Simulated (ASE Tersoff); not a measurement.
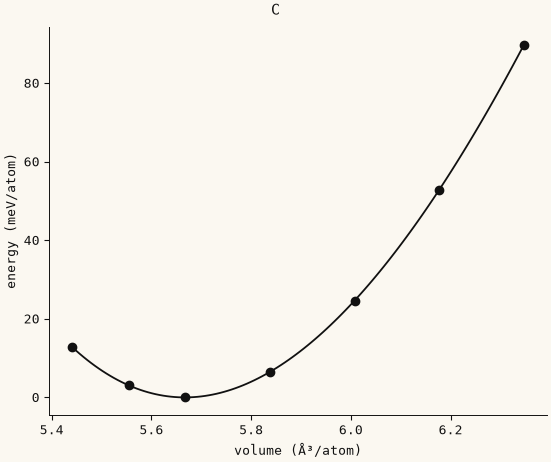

Calculation (ASE Tersoff ASE 3.29.0): interatomic potential or force field; energies at scaled volumes of the given cell, shape and fractions fixed unless a setting frees them, counted from the fit's minimum, third-order Birch-Murnaghan fit.

- method: Tersoff
- potentials: SiC.tersoff

Starting cell:
```xyz
8
Lattice="2.5221 0.0000 0.0000 -1.2611 2.1842 0.0000 0.0000 0.0000 8.2371" Properties=species:S:1:pos:R:3 pbc="T T T"
C     1.2611    0.7281    6.9501
C     0.0000    1.4561    2.8315
C     1.2611    0.7281    5.4056
C     0.0000    1.4561    1.2870
C     0.0000    0.0000    7.4649
C     0.0000    0.0000    3.3463
C     0.0000    0.0000    4.8908
C     0.0000    0.0000    0.7722
```

**Figure.** Energy against volume for C, space group P6_3/mmc (No. 194).

A third-order Birch–Murnaghan fit gives V0 = 5.67 Å³/atom, B0 = 426 GPa and B′ = 4.0. The energy is 12.88 meV/atom at volume 5.4408 Å³/atom and 89.79 meV/atom at 6.3476 Å³/atom; the lowest computed point is at volume 5.6675 Å³/atom (0.00 meV/atom), in a single well.

Limits of the calculation: shape and atomic fractions are frozen while scaling, which makes layered, chain and framework solids too stiff.

Time and hardware: the ASE Tersoff run behind this took 0.81 s on one thread of Arm Neoverse V1. The host was shared with other jobs.
